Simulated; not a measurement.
**W3O10: one candidate structure**

Where does W3O10 go from the start given, structure listed in a database for this formula (Fmm2, No. 42)?

Program: an electronic-structure code. Level of theory: DFT PBE, scalar-relativistic, plane waves, PAW. These are calculated values, not measurements.

1 further run of the same task is left out (set aside as unsound or not needed).

### 1 The structure to begin with

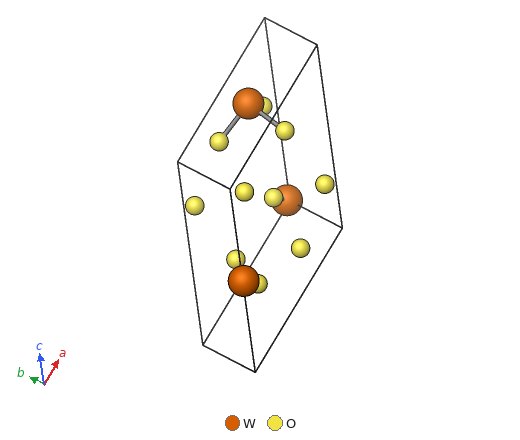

Start, viewed slightly off an axis; tungsten orange, oxygen yellow.

Coordinates:

```cif
data_structure
_symmetry_space_group_name_H-M 'P 1'
_symmetry_Int_Tables_number 1
_cell_length_a 7.5398
_cell_length_b 5.4014
_cell_length_c 7.4676
_cell_angle_alpha 69.621
_cell_angle_beta 42.187
_cell_angle_gamma 68.192
_cell_volume 188.31
loop_
_atom_site_label
_atom_site_type_symbol
_atom_site_fract_x
_atom_site_fract_y
_atom_site_fract_z
_atom_site_occupancy
W1 W 0.01718 0.01718 0.48282 1
W2 W 0.51718 0.51718 0.98282 1
W3 W 0.95187 0.95187 0.04813 1
O1 O 0.72155 0.29307 0.70693 1
O2 O 0.29307 0.72155 0.27845 1
O3 O 0.06956 0.92458 0.71751 1
O4 O 0.92458 0.06956 0.28835 1
O5 O 0.71165 0.28249 0.07543 1
O6 O 0.28249 0.71165 0.93044 1
O7 O 0.25617 0.25617 0.24383 1
O8 O 0.75617 0.75617 0.74383 1
O9 O 0.24094 0.24094 0.75906 1
O10 O 0.72760 0.72760 0.27240 1
```

### 2 Quick check of gap, pressure and forces

input.yaml reads:

```yaml
crystal:
  lattice:
    - [0.0, 6.459007, 3.889655]
    - [3.74781, 0.0, 3.889655]
    - [3.74781, 6.459007, 0.0]
  atoms:
    - { symbol: W, position: [0.01718, 0.01718, 0.48282] }
    - { symbol: W, position: [0.51718, 0.51718, 0.98282] }
    - { symbol: W, position: [0.951868, 0.951868, 0.048132] }
    - { symbol: O, position: [0.721551, 0.293067, 0.706933] }
    - { symbol: O, position: [0.293067, 0.721551, 0.278449] }
    - { symbol: O, position: [0.069561, 0.924575, 0.717511] }
    - { symbol: O, position: [0.924575, 0.069561, 0.288353] }
    - { symbol: O, position: [0.711647, 0.282489, 0.075425] }
    - { symbol: O, position: [0.282489, 0.711647, 0.930439] }
    - { symbol: O, position: [0.256173, 0.256173, 0.243827] }
    - { symbol: O, position: [0.756173, 0.756173, 0.743827] }
    - { symbol: O, position: [0.240936, 0.240936, 0.759064] }
    - { symbol: O, position: [0.7276, 0.7276, 0.2724] }
basis:
  ecutwfc: 420
kpoints:
  mp_grid: { grid: [4, 4, 4] }
hamiltonian:
  xc: pbe
scf:
  occupations: { method: gaussian, width: 0.1 }
  lower_state_search: "off"
output:
  forces: true
  stress: true
  eigenvalues: true
```

The run is started by

```console
$ dft run input.yaml --threads 4 --pin off --max-ram 8192MiB --backend cpu --events-out ev --progress --plain --runs-dir out
```

The log of the run:

```text
[... 40 lines left out ...]
SCF 1 converged in 15 iterations: F = -36825.951768 eV  dr2 = 9.17e-8
SCF converged after 15 iterations
Free energy (F): -36825.951768 eV
Harris-Foulkes:  -36825.951768 eV  (|F-HF|=4.88e-8)
Internal energy: -36825.864844 eV  (E = F + TS)
E sigma→0 (E₀):  -36825.908306 eV
Entropy (-TS):   -0.086924 eV (-6.686 meV/atom)
Fermi energy:    4.599762 eV
--- Per-component energies (eV) ---
  E_band       = -1173.786196
  E_kinetic    = 3058.341121
  E_local      = -8923.146260  (includes V_loc(G=0)·N_el)
  E_nonlocal   = 472.017539
  E_hartree    = 3286.866844
  E_xc         = -1521.024447
  E_vxc        = -1633.421377  (∫ρ·V_xc dr)
  E_paw        = -27259.757134  (= ΣΔE_a)
  E_vpaw       = -721.332712  (= ΣTr[D̂ρ^β])
  E_aug_tail   = 0.023810  (compensation charges beyond the density's cutoff)
  E_ewald      = -5939.186317
  E_smearing   = -0.086924  (= −TS)
  E_closure    = -0.000000  (closes the sum)
  Σ components = -36825.951768   (vs F -36825.951768, Δ=0.00e0)
--- Forces (eV/Å), atoms counted from 1 ---
  atom   1  W      0.00000000     0.00000000     0.78083729
  atom   2  W      0.00000000     0.00000000     0.78083729
  atom   3  W      0.00000000     0.00000000     0.58097009
  atom   4  O      0.00000000     0.30565160    -0.05246068
  atom   5  O      0.00000000    -0.30565160    -0.05246068
  atom   6  O      0.23243207    -0.36092348    -0.14723782
  atom   7  O     -0.23243207     0.36092348    -0.14723782
  atom   8  O     -0.23243207    -0.36092348    -0.14723782
  atom   9  O      0.23243207     0.36092348    -0.14723782
  atom  10  O      0.00000000     0.00000000    -0.73799390
  atom  11  O      0.00000000     0.00000000    -0.73799390
  atom  12  O      0.00000000     0.00000000    -1.22310702
  atom  13  O      0.00000000     0.00000000     1.25041286
  max |Σ_I F_I| component: 9.01e-5 eV/Å
--- Stress (GPa, compression-positive) ---
       -5.645940       0.000000       0.000000
        0.000000      -6.123081       0.000000
        0.000000       0.000000      -7.929768
  P = ⅓ Tr σ = -6.5663 GPa (-65.663 kbar)
--- Band table (eV; the first three rows and the last of 18) ---
  k-point 0: bands = ["-70.1889", "-70.1880", "-69.6215", "-34.4296", "-34.4193", "-34.3779", "-34.3771", "-34.3679", "-34.3240", "-33.9082", "-33.8756", "-33.8451", "-13.5818", "-12.9807", "-12.8460", "-12.8424", "-11.8668", "-11.8349", "-11.7509", "-11.6931", "-11.5305", "-10.5955", "-2.1083", "-1.9121", "-1.6956", "-1.6370", "-0.5688", "-0.4334", "-0.1448", "0.7802", "1.3828", "1.6767", "1.7968", "1.8697", "1.9646", "2.3589", "2.3952", "2.4606", "2.5411", "2.8584", "3.0497", "3.1402", "3.2277", "3.2743", "3.4740", "3.5639", "3.6262", "4.0327", "4.2574", "4.5750", "4.5921", "4.6857", "5.8661", "7.0256", "7.0550", "7.1231", "8.4264", "8.9484", "9.5871", "9.7588", "9.8445", "10.4126", "11.0245", "11.1621"]
  k-point 1: bands = ["-70.1887", "-70.1882", "-69.6215", "-34.4221", "-34.4100", "-34.3856", "-34.3799", "-34.3641", "-34.3333", "-33.9088", "-33.8766", "-33.8451", "-13.4080", "-12.9064", "-12.7689", "-12.7051", "-12.0804", "-12.0112", "-11.9099", "-11.7868", "-11.5208", "-10.6045", "-1.7378", "-1.6067", "-1.3674", "-1.1566", "-0.2650", "-0.2072", "0.0251", "0.6317", "0.9982", "1.1680", "1.2810", "1.4235", "1.7018", "1.8692", "2.0552", "2.3425", "2.4540", "2.6144", "2.9800", "3.1103", "3.3188", "3.4465", "3.5358", "3.6959", "3.7821", "3.9715", "4.2537", "4.4270", "4.5177", "4.6773", "6.6006", "7.2161", "7.2560", "7.4651", "8.2982", "8.9450", "9.2224", "9.4485", "9.7067", "11.0926", "11.2253", "11.6791"]
  k-point 2: bands = ["-70.1885", "-70.1885", "-69.6215", "-34.4040", "-34.4040", "-34.3915", "-34.3910", "-34.3530", "-34.3506", "-33.9094", "-33.8775", "-33.8451", "-13.1572", "-12.8109", "-12.5641", "-12.3886", "-12.3699", "-12.3392", "-12.3207", "-11.7976", "-11.5146", "-10.6131", "-1.7200", "-0.4504", "-0.3543", "-0.3192", "-0.1248", "-0.0312", "0.0198", "0.2661", "0.3454", "0.6251", "0.7369", "0.8855", "0.9123", "1.5082", "1.7251", "1.9017", "2.2807", "2.5472", "2.9425", "3.1073", "3.6081", "3.6764", "3.7524", "3.8100", "3.8815", "3.9702", "4.0253", "4.4014", "4.5242", "4.6044", "7.2692", "7.6686", "7.8875", "7.9625", "8.0426", "8.1151", "8.5660", "9.1108", "9.6592", "11.2095", "12.8805", "13.0581"]
  k-point 17: bands = ["-70.1887", "-70.1882", "-69.6215", "-34.4335", "-34.4210", "-34.3794", "-34.3742", "-34.3663", "-34.3219", "-33.9083", "-33.8755", "-33.8452", "-13.3314", "-13.1954", "-12.9171", "-12.7448", "-11.8754", "-11.8653", "-11.7683", "-11.7015", "-11.5299", "-10.6241", "-2.0998", "-1.9552", "-1.6973", "-1.6699", "-0.4592", "-0.2679", "0.7189", "1.1680", "1.3164", "1.4127", "1.8006", "2.0566", "2.1223", "2.1597", "2.2317", "2.3565", "2.4697", "2.4832", "2.6926", "2.7044", "3.0954", "3.1352", "3.2324", "3.5218", "3.5253", "3.7435", "4.1120", "4.3213", "4.4214", "4.7695", "6.8019", "7.0512", "7.1076", "8.2058", "8.4890", "8.7546", "9.2044", "9.7038", "9.8542", "10.1331", "11.1080", "11.8652"]
```

It took 7.1 s on 4 threads of Arm Neoverse V1, shared host; peak memory 0.63 GiB.

The probe gives pressure -6.6 GPa, largest force 1.25 eV/Å, gap on this mesh none (metal). Stress or forces are large, so a loose relaxation on a coarse mesh comes first.

(Continued in part 2 of 4.)
